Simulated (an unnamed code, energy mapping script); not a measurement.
# MnS (Browneite): exchange couplings from total energies

Aim: the exchange couplings of MnS (Browneite) from the energies of a few collinear orders, and the ordering temperature that they give.

Main program and level: unnamed code; PBE with U = 1.32 eV on Mn d, ortho-atomic projectors; plane waves, U on orthogonalised atomic orbitals unless named otherwise, collinear spin, no spin–orbit coupling.

### 1. Set-up

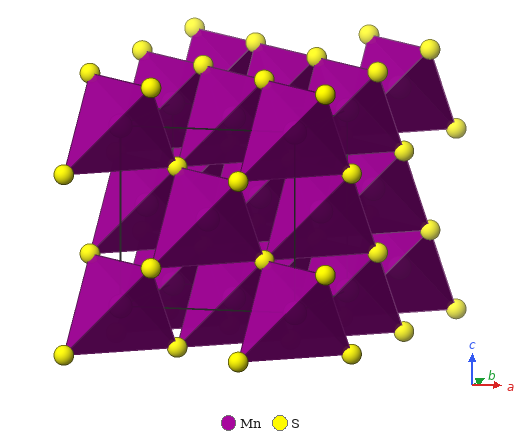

The starting structure, seen slightly off an axis (manganese purple, sulfur yellow). 1×2×1 cells are drawn. This picture shows the conventional cell, with its axes. Some periodic images of atoms are drawn too.

The U corrects the self-interaction that lets semilocal functionals spread d and f electrons too far. Its value here is typed, not computed.

### 2. Which atoms carry moments

One run in the crystal's own cell, under PBE with U = 3.2 eV on Mn d, ortho-atomic projectors, shows which elements keep a moment. Transition or f elements with 0.3 μB or more enter the spin model; moments induced on other atoms do not.

input.yaml reads:

```yaml
crystal:
  lattice:
    - [0.0, 2.8, 2.8]
    - [2.8, 0.0, 2.8]
    - [2.8, 2.8, 0.0]
  atoms:
    - { symbol: Mn, position: [0.0, 0.0, 0.0], spin: 4.5 }
    - { symbol: S, position: [0.25, 0.25, 0.25] }
magnetization:
  spin_polarized: true
kpoints:
  mp_grid: { grid: [8, 8, 8] }
hamiltonian:
  xc: pbe
  hubbard:
    sites: [{ species: Mn, l: d, u_eff: 3.2 }]
    projectors: ortho-atomic
scf:
  occupations: { method: fermi_dirac, width: 0.05 }
output:
  eigenvalues: true
```

Started as:

```console
> dft run input.yaml --threads 4 --pin off --max-ram 8192MiB --backend cpu --events-out ev --progress --plain --runs-dir out
```

Numbers of over 12 decimals in the logs are rounded to 6 here.

Log:

```text
Engine: dft, aarch64-unknown-linux-gnu
Pseudopotentials: kind: paw
Pseudopotential: Mn, paw, valence charge 15, recommended cutoff 420 eV (normal), Mn.paw
Pseudopotential: S, paw, valence charge 6, recommended cutoff 420 eV (normal), S.paw
Functional definition: PBE
  parameter kappa = 0.804
  parameter beta = 0.066725
  exchange = pbe_x(kappa = kappa, mu = beta*pi^2/3)
  correlation = pbe_c(beta = beta)
Crystal: 2 atoms, lattice volume = 43.904 Å³
Basis set: ecut = 420 eV, 869 PW (Γ)
Bands: 17, of which v1, the nominal top of the filled ones, is band 11 counted from 1 (10 counted from 0)
Symmetry: 24 space group operations
Space group: F-43m (ITA 216), of the structure as read, at distance tolerance 3.5e-5 Å
Magnetic group: BNS 216.74 (UNI 1576), of the structure as read, at distance tolerance 3.5e-5 Å
k-points: 29 of 512 (time reversal used)
Non-local potential: Mn, projectors of the file, l = 0: 3, l = 1: 2, l = 2: 3, l = 3: 1
Non-local potential: S, projectors of the file, l = 0: 2, l = 1: 2, l = 2: 2
PAW form: soft (Blöchl's): semilocal exchange-correlation on the pseudo side does not see the compensation charge
PAW one-centre angular grid: Mn, 590 points (default); XC on 64 Gauss nodes
PAW one-centre angular grid: S, 110 points (default); XC on 64 Gauss nodes
Initial density: superposition of atomic densities (chi_scale 0.1, normalization cell, long waves kept (reshape's long-wave potential 0.00 eV rms))
Starting moments: Σ|m| = 4.5 μB on 1 of 2 sites
Initial wavefunctions: pseudopotential atomic-orbital guess
Functional: x = pbe(κ = 0.804, μ = 0.219515), c = pbe(β = 0.066725)
SCF iter   1: F=—  HF=-4801.376360 eV  |F-HF|=—  |Δ(HF+E_count)|=         —  Δρ=5.52e-2 (↑5.52e-2 ↓2.91e-2)  dr2=2.34e0  dr2_m=1.77e-1  M=5.000 μB ∫|m|=5.000 μB  β_m=1.00  ethr=3.10e-3  ⟨swp⟩=4.7  Hψ=4693  notcnv=0
preconditioner: auto → none  [insulator: Δε(μ)=0.490 eV  Ē_g=10.245 eV  σ=0.050 eV  W_gap=0.97  n_scr=14 (ndim 8)  ℏωp=20.2 eV  f_vac=0.000  D(μ)=0.01/eV (n_scr^D=0)  ε∞_Penn≈4.9]
SCF iter   2: F=—  HF=-4801.062832 eV  |F-HF|=—  |Δ(HF+E_count)|=   3.14e-1  Δρ=1.13e-2 (↑9.88e-3 ↓1.13e-2)  dr2=1.85e-1  dr2_m=9.88e-3  M=5.000 μB ∫|m|=5.000 μB  β_m=1.00  ethr=3.10e-3  ⟨swp⟩=3.0  Hψ=2464  notcnv=0  defer=53
SCF iter   3: F=—  HF=-4801.149908 eV  |F-HF|=—  |Δ(HF+E_count)|=   8.71e-2  Δρ=6.13e-3 (↑6.13e-3 ↓5.72e-3)  dr2=5.30e-2  dr2_m=5.77e-4  M=5.000 μB ∫|m|=5.000 μB  β_m=1.00  ethr=8.81e-4  ⟨swp⟩=2.5  Hψ=1605  notcnv=0  defer=53
SCF iter   4: F=—  HF=-4801.198874 eV  |F-HF|=—  |Δ(HF+E_count)|=   4.90e-2  Δρ=2.61e-3 (↑2.61e-3 ↓2.12e-3)  dr2=5.93e-3  dr2_m=1.16e-4  M=5.000 μB ∫|m|=5.000 μB  β_m=0.30  ethr=2.52e-4  ⟨swp⟩=2.3  Hψ=1514  notcnv=0  defer=53
Mixer restart at iter 4: flushing history
[...]
SCF iter   7: F=—  HF=-4801.245699 eV  |F-HF|=—  |Δ(HF+E_count)|=   5.51e-4  Δρ=2.32e-4 (↑2.32e-4 ↓1.39e-4)  dr2=3.15e-5  dr2_m=6.73e-6  M=5.000 μB ∫|m|=5.000 μB  β_m=0.48  ethr=8.68e-6  ⟨swp⟩=2.5  Hψ=1597  notcnv=0  defer=53
SCF iter   8: F=—  HF=-4801.245697 eV  |F-HF|=—  |Δ(HF+E_count)|=   2.30e-6  Δρ=7.33e-5 (↑7.33e-5 ↓6.46e-5)  dr2=1.32e-6  dr2_m=1.50e-6  M=5.000 μB ∫|m|=5.000 μB  β_m=0.69  ethr=1.50e-7  ⟨swp⟩=2.3  Hψ=1484  notcnv=0  defer=53
iter 9 did not close the SCF: its close was put off for a magnetic moment that had not settled (scf_convergence_deferred on its scf_iter line)
SCF iter   9: F=-4801.245700 eV  HF=-4801.245700 eV  |F-HF|=4.49e-9  |Δ(HF+E_count)|=   2.42e-6  Δρ=2.16e-5 (↑2.16e-5 ↓8.50e-6)  dr2=9.46e-8  dr2_m=7.05e-8  M=5.000 μB ∫|m|=5.000 μB  β_m=0.72  ethr=4.76e-10  ⟨swp⟩=4.5  Hψ=3774  notcnv=0
SCF iter  10: F=-4801.245700 eV  HF=-4801.245700 eV  |F-HF|=8.07e-9  |Δ(HF+E_count)|=   6.18e-8  Δρ=3.95e-6 (↑3.84e-6 ↓3.95e-6)  dr2=1.25e-9  dr2_m=5.82e-9  M=5.000 μB ∫|m|=5.000 μB  ethr=4.51e-10  ⟨swp⟩=1.5  Hψ=2936  notcnv=0
SCF 1 converged in 10 iterations: F = -4801.245700 eV  dr2 = 1.25e-9
[...]
the search or the solves at the SCF's close seem to have found levels that the self-consistency loop had missed (the run counts 1). By its estimate they hold under 1e-12 electrons; where the run keeps them, the occupations were computed again with them
SCF converged after 10 iterations
Magnetization: 5.0000 μB (13.0000 up, 8.0000 down)
Absolute magnetization: 5.0000 μB (∫|ρ↑−ρ↓|, with the PAW one-centre terms)
Spin contamination: 0.0130 ħ² per cell (⟨S²⟩ above its minimum at these occupations)
Per-site moments (μB) at R_I (Å): [(4.327785, 1.000259), (0.065228, 1.000259)]
Free energy (F): -4801.245700 eV
Harris-Foulkes:  -4801.245700 eV  (|F-HF|=8.07e-9)
Internal energy: -4801.245699 eV  (E = F + TS)
E sigma→0 (E₀):  -4801.245699 eV
Entropy (-TS):   -0.000000 eV (-0.000 meV/atom)
Fermi energy:    7.807544 eV
--- Per-component energies (eV) ---
  E_band       = -366.442264
  E_kinetic    = 404.862642
  E_local      = -2793.857208  (includes V_loc(G=0)·N_el)
  E_nonlocal   = 280.403262
  E_hartree    = 1145.345600
  E_xc         = -208.160424
  E_vxc        = -229.327715  (∫ρ·V_xc dr)
  E_hubbard    = 0.507503  (on-site DFT+U / exact-exchange correction)
  E_vhub       = -7.432466  (the Hubbard potential's part of the band-sum identity)
  E_paw        = -1906.249902  (= ΣΔE_a)
  E_vpaw       = -311.782634  (= ΣTr[D̂ρ^β])
  E_aug_tail   = -0.000008  (compensation charges beyond the density's cutoff)
  E_ewald      = -1724.097164
  E_smearing   = -0.000000  (= −TS)
  E_closure    = 0.000000  (closes the sum)
  Σ components = -4801.245700   (vs F -4801.245700, Δ=0.00e0)
--- Band table (eV; the first three rows and the last of 58) ---
  k-point 0 ↑: bands = [... 7 lower, 1.3358, 2.4466, 2.4466, 7.2878, 7.2878, 7.2878, 8.4632, 13.2781, ... 2 higher]
  k-point 1 ↑: bands = [... 7 lower, 1.3780, 2.4404, 2.4404, 6.3434, 7.1302, 7.1302, 9.2493, 13.1392, ... 2 higher]
  k-point 2 ↑: bands = [... 7 lower, 1.4693, 2.4498, 2.4498, 4.9166, 6.7673, 6.7673, 10.0892, 13.2471, ... 2 higher]
  k-point 28 ↓: bands = [... 7 lower, 4.1014, 8.5551, 9.2943, 10.0029, 10.1058, 10.6329, 13.5873, 14.7121, ... 2 higher]
Occupation matrices written to <dir>
```

It took 2.7 s on 4 threads of Arm Neoverse V1, shared host; peak memory 0.34 GiB; 7.7 s of CPU time.

The column dr2 measures how far the density is from self-consistency, as an energy; F and HF (Harris–Foulkes) agree once it is small.

Spin moment in the sphere by atom:

```tsv
atom	spin moment in the sphere (μB)
Mn1	4.33
S2	0.07
```

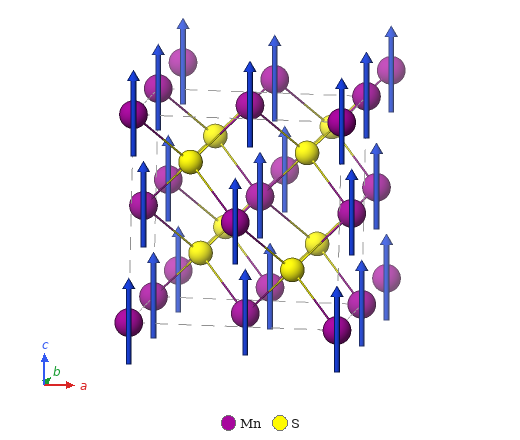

Spin moment in the sphere as arrows, the longest 4.33 μB. Up and down stand for the sign. Arrows give size and sign along the axis of quantisation, drawn up and down the page. Bonds to atoms that aren't drawn are left out. 1×2×1 conventional cells are drawn. Some periodic images of atoms are drawn too.

The run ends ferromagnetic; Mn carries the moments.

### 3. One set of occupation matrices for all orders

A corrected shell can settle in several orbital fillings. One parallel run, with an occupation width a fifth wider than the orders use, therefore is to supply the occupation matrices. All orders start from them.

input.yaml, the sections that differ from step 2:

```yaml
kpoints:
  mp_grid: { grid: [9, 9, 9] }
hamiltonian:
  xc: pbe
  hubbard:
    sites: [{ species: Mn, l: d, u_eff: 1.32 }]
    projectors: ortho-atomic
scf:
  occupations: { method: fermi_dirac, width: 0.06 }
# crystal, magnetization, output: as in step 2
```

Log:

```text
[...]
Crystal: 2 atoms, lattice volume = 43.904 Å³
Basis set: ecut = 420 eV, 869 PW (Γ)
Bands: 17, of which v1, the nominal top of the filled ones, is band 11 counted from 1 (10 counted from 0)
Symmetry: 24 space group operations
[...]
k-points: 35 of 729 (time reversal used)
[...]
Starting moments: Σ|m| = 4.5 μB on 1 of 2 sites
[...]
SCF iter   1: F=—  HF=-4801.911934 eV  |F-HF|=—  |Δ(HF+E_count)|=         —  Δρ=5.21e-2 (↑5.21e-2 ↓4.64e-2)  dr2=3.78e0  dr2_m=6.31e-2  M=4.810 μB ∫|m|=4.810 μB  β_m=1.00  ethr=3.10e-3  ⟨swp⟩=4.6  Hψ=5649  notcnv=0
[...]
spin=Collinear: Kerker preconditioning applied to the charge; magnetization (m = ρ↑ − ρ↓) channel mixes plain (no charge-response kernel on spin).
SCF iter   2: F=—  HF=-4801.612555 eV  |F-HF|=—  |Δ(HF+E_count)|=   2.99e-1  Δρ=2.83e-2 (↑2.83e-2 ↓1.16e-2)  dr2=5.70e-1  dr2_m=8.43e-2  M=4.989 μB ∫|m|=4.989 μB  β_m=1.00  ethr=3.10e-3  ⟨swp⟩=2.8  Hψ=2894  notcnv=0  defer=40
[...]
SCF iter  12: F=-4801.573229 eV  HF=-4801.573229 eV  |F-HF|=1.24e-8  |Δ(HF+E_count)|=   2.76e-8  Δρ=2.04e-6 (↑2.04e-6 ↓1.60e-6)  dr2=8.24e-9  dr2_m=9.01e-11  M=4.998 μB ∫|m|=4.998 μB  ethr=4.76e-10  ⟨swp⟩=4.6  Hψ=4339  notcnv=0
SCF 1 converged in 12 iterations: F = -4801.573229 eV  dr2 = 8.24e-9
[...]
SCF converged after 12 iterations
Magnetization: 4.9981 μB (12.9991 up, 8.0009 down)
Absolute magnetization: 4.9981 μB (∫|ρ↑−ρ↓|, with the PAW one-centre terms)
[...]
Per-site moments (μB) at R_I (Å): [(4.257279, 1.000259), (0.106552, 1.000259)]
Free energy (F): -4801.573229 eV
[...]
Internal energy: -4801.572639 eV  (E = F + TS)
E sigma→0 (E₀):  -4801.572934 eV
Entropy (-TS):   -0.000589 eV (-0.295 meV/atom)
Fermi energy:    7.637361 eV
[...]
--- Band table (eV; the first three rows and the last of 70) ---
  k-point 0 ↑: bands = [... 7 lower, 2.1189, 3.5269, 3.5269, 7.5149, 7.5149, 7.5149, 8.4399, 13.2724, ... 2 higher]
  k-point 1 ↑: bands = [... 7 lower, 2.1520, 3.5209, 3.5209, 6.7622, 7.3901, 7.3901, 9.1142, 13.1510, ... 2 higher]
  k-point 2 ↑: bands = [... 7 lower, 2.2303, 3.5226, 3.5226, 5.6483, 7.0855, 7.0855, 9.9208, 13.1462, ... 2 higher]
  k-point 34 ↓: bands = [... 7 lower, 4.1176, 7.9938, 8.5926, 9.2125, 9.4719, 9.9450, 13.4497, 14.5162, ... 2 higher]
Occupation matrices written to <dir>
```

Elapsed: 2.2 s, on 4 threads; peak memory 0.34 GiB.

Read from the output:

```yaml
final_state: ferromagnetic
electrons_in_the_corrected_shells: 5.338 e
largest_moment: 4.257 μB
```

### 4. Parallel start in cell A (4 atoms)

Each cell gets its own parallel run on the same mesh, so that most of the mesh error cancels in the differences.

input.yaml reads:

```yaml
crystal:
  lattice:
    - [0.0, -2.8, -2.8]
    - [0.0, 2.8, -2.8]
    - [5.6, 0.0, 0.0]
  atoms:
    - { symbol: Mn, position: [0.5, 0.5, 0.5], spin: 4.5 }
    - { symbol: Mn, position: [0.0, 0.0, 0.0], spin: 4.5 }
    - { symbol: S, position: [0.0, 0.5, 0.75] }
    - { symbol: S, position: [0.5, 0.0, 0.25] }
magnetization:
  spin_polarized: true
kpoints:
  mp_grid: { grid: [7, 7, 5] }
hamiltonian:
  xc: pbe
  hubbard:
    sites:
      - { species: Mn, l: d, u_eff: 1.32 }
      - { site: 0, l: d, u_eff: 1.32, starting_ns: [{ spin: up, occupation_matrix: mn1_major }, { spin: down, occupation_matrix: mn1_minor }] }
      - { site: 1, l: d, u_eff: 1.32, starting_ns: [{ spin: up, occupation_matrix: mn1_major }, { spin: down, occupation_matrix: mn1_minor }] }
    projectors: ortho-atomic
    occupation_matrices:
      mn1_major:
        matrix:
          - [0.995, 0.0, 0.0, 0.0, 0.0]
          - [0.0, 0.99, 0.0, 0.0, 0.0]
          - [0.0, 0.0, 0.99, 0.0, 0.0]
          - [0.0, 0.0, 0.0, 0.995, 0.0]
          - [0.0, 0.0, 0.0, 0.0, 0.99]
      mn1_minor:
        matrix:
          - [0.034, 0.0, 0.0, 0.0, 0.0]
          - [0.0, 0.103, 0.0, 0.0, 0.0]
          - [0.0, 0.0, 0.103, 0.0, 0.0]
          - [0.0, 0.0, 0.0, 0.034, 0.0]
          - [0.0, 0.0, 0.0, 0.0, 0.103]
scf:
  occupations: { method: fermi_dirac, width: 0.05 }
output:
  eigenvalues: true
  write_density: true
  write_potential: true
  elf: true
  volumetric_format: npy
```

Log:

```text
[...]
Crystal: 4 atoms, lattice volume = 87.808 Å³
Basis set: ecut = 420 eV, 1715 PW (Γ)
Bands: 31, of which v1, the nominal top of the filled ones, is band 21 counted from 1 (20 counted from 0)
Symmetry: 16 space group operations
[...]
k-points: 30 of 245 (time reversal used)
[...]
Starting moments: Σ|m| = 9 μB on 2 of 4 sites
[...]
SCF iter   1: F=—  HF=-9603.883491 eV  |F-HF|=—  |Δ(HF+E_count)|=         —  Δρ=5.18e-2 (↑5.18e-2 ↓4.81e-2)  dr2=7.82e0  dr2_m=1.20e-1  M=9.583 μB ∫|m|=9.583 μB  β_m=1.00  ethr=3.10e-3  ⟨swp⟩=5.8  Hψ=7311  notcnv=0
[...]
SCF iter   2: F=—  HF=-9603.235916 eV  |F-HF|=—  |Δ(HF+E_count)|=   6.48e-1  Δρ=2.91e-2 (↑2.91e-2 ↓1.20e-2)  dr2=1.11e0  dr2_m=1.98e-1  M=9.985 μB ∫|m|=9.985 μB  β_m=1.00  ethr=3.10e-3  ⟨swp⟩=3.0  Hψ=4171  notcnv=0  defer=124
[...]
spin=Collinear: Resta preconditioning applied to the charge; magnetization (m = ρ↑ − ρ↓) channel mixes plain (no charge-response kernel on spin).
SCF iter   3: F=—  HF=-9603.026643 eV  |F-HF|=—  |Δ(HF+E_count)|=   2.09e-1  Δρ=9.83e-3 (↑9.83e-3 ↓7.78e-3)  dr2=3.54e-1  dr2_m=6.74e-3  M=9.996 μB ∫|m|=9.996 μB  β_m=1.00  ethr=2.65e-3  ⟨swp⟩=2.1  Hψ=2546  notcnv=0  defer=125
[...]
SCF iter  11: F=-9603.146155 eV  HF=-9603.146155 eV  |F-HF|=2.41e-8  |Δ(HF+E_count)|=   6.70e-7  Δρ=3.68e-6 (↑3.68e-6 ↓3.14e-6)  dr2=4.41e-8  dr2_m=3.39e-10  M=9.998 μB ∫|m|=9.998 μB  ethr=2.38e-10  ⟨swp⟩=7.5  Hψ=8233  notcnv=0
SCF 1 converged in 11 iterations: F = -9603.146155 eV  dr2 = 4.41e-8
[...]
SCF converged after 11 iterations
Magnetization: 9.9980 μB (25.9990 up, 16.0010 down)
Absolute magnetization: 9.9981 μB (∫|ρ↑−ρ↓|, with the PAW one-centre terms)
[...]
Per-site moments (μB) at R_I (Å): [(4.257702, 1.000259), (4.257702, 1.000259), (0.106822, 1.000259), (0.106822, 1.000259)]
Free energy (F): -9603.146155 eV
[...]
Internal energy: -9603.145617 eV  (E = F + TS)
E sigma→0 (E₀):  -9603.145886 eV
Entropy (-TS):   -0.000539 eV (-0.135 meV/atom)
Fermi energy:    7.654437 eV
[...]
--- Specified on-site occupations, and those of the state reported ---
  electrons in the specified blocks: 10.6740 specified, 10.6758 found
  site 1 (l=d) ↑: largest change of an orbital's occupation 0.0004; electrons 4.9600 specified, 4.9611 found; spectral distance 0.0007
[...]
site 1 (l=d) ↓: largest change of an orbital's occupation 0.0004; electrons 0.3770 specified, 0.3768 found; spectral distance 0.0008
[...]
--- Band table (eV; the first three rows and the last of 60) ---
  k-point 0 ↑: bands = [... 17 lower, 3.5268, 3.5921, 3.7342, 4.2251, 4.9823, 4.9823, 7.5150, 7.5150, ... 6 higher]
  k-point 1 ↑: bands = [... 17 lower, 3.4915, 3.5462, 3.7140, 4.6547, 5.2406, 5.2406, 6.9239, 7.2444, ... 6 higher]
  k-point 2 ↑: bands = [... 17 lower, 3.4106, 3.5975, 3.6616, 5.4080, 5.8572, 5.8572, 6.1693, 6.5992, ... 6 higher]
  k-point 29 ↓: bands = [... 17 lower, 8.0293, 8.6034, 8.6452, 9.1452, 9.2157, 9.4783, 9.5160, 9.8989, ... 6 higher]
Occupation matrices written to <dir>
```

Wall time 7.9 s (4 threads); peak memory 0.43 GiB.

Spin moment in the sphere by atom:

```tsv
atom	spin moment in the sphere (μB)
Mn1	4.26
Mn2	4.26
S3	0.11
S4	0.11
```

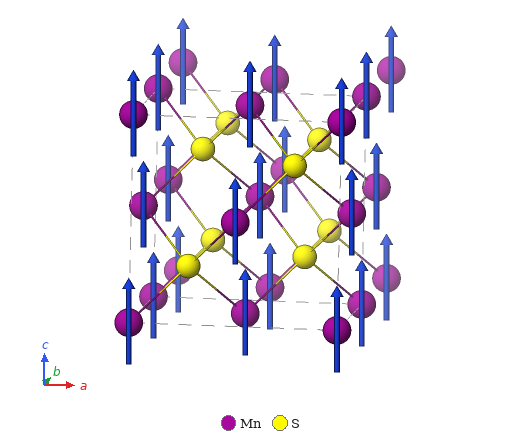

Spin moment in the sphere as arrows, the longest 4.26 μB. Up and down stand for the sign. Arrows give size and sign along the axis of quantisation, drawn up and down the page. Bonds to atoms that aren't drawn are left out. 1×2×1 conventional cells are drawn. Some periodic images of atoms are drawn too.

The run ends ferromagnetic.

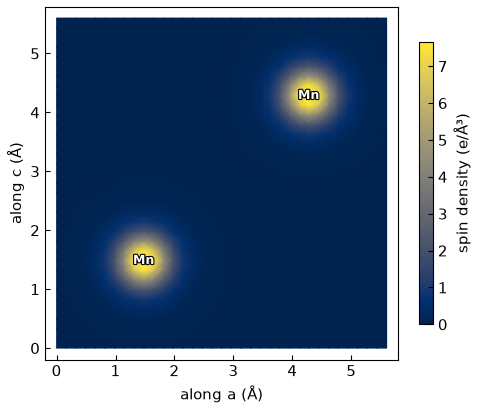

Spin density in the ac plane of the conventional cell at fractional y = 0.000, with atoms of Mn within 0.2 Å of it. The map starts off the cell's origin, so that atoms lie inside it.

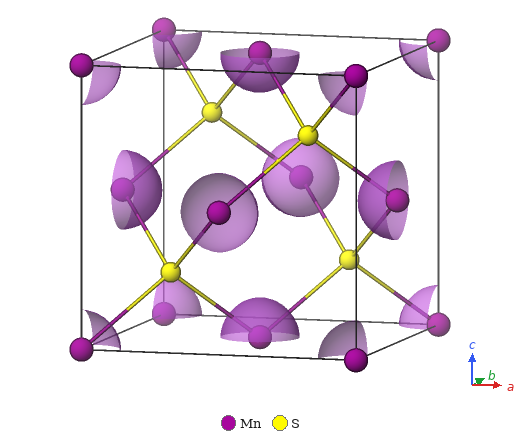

Surface of spin density = 0.49 e/Å³, which holds about 70 % of the integral of its size. Bonds to atoms that aren't drawn are left out.

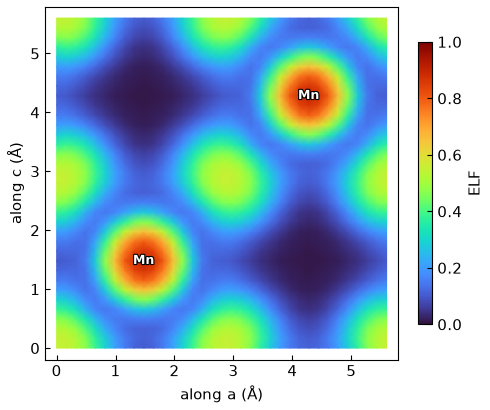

ELF in the ac plane of the conventional cell at fractional y = 0.000, with atoms of Mn within 0.2 Å of it. It is the smooth field of the valence electrons, not physical close to the nuclei. The map starts off the cell's origin, so that atoms lie inside it.

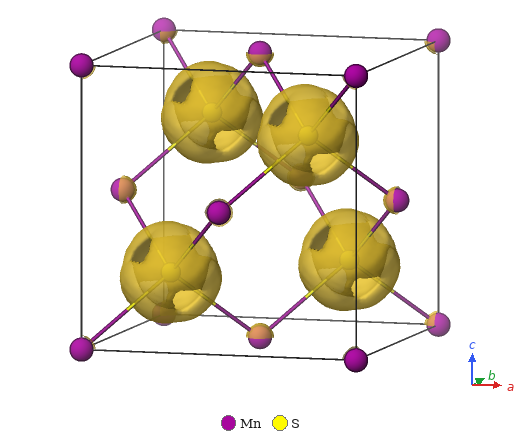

Surface of ELF = 0.82. Bonds to atoms that aren't drawn are left out.

(Part 1 of 3 ends here.)

[Logs and program files are shortened in this print: banners, set-up blocks, solver, clock and traceback lines can be left out without a mark of their own.]

[Logs are printed without paths, hosts, clocks, repeated set-up lines and the standing remarks that a program may print on its own settings, such as how far it seeks lower states.]

[Hosts, paths, dates, database ids (printed as entryN), source tags and the programs' standing remarks are cut or masked in the printed files.]

[Where a cell is said to come from a database of computed structures, the database is the Materials Project.]
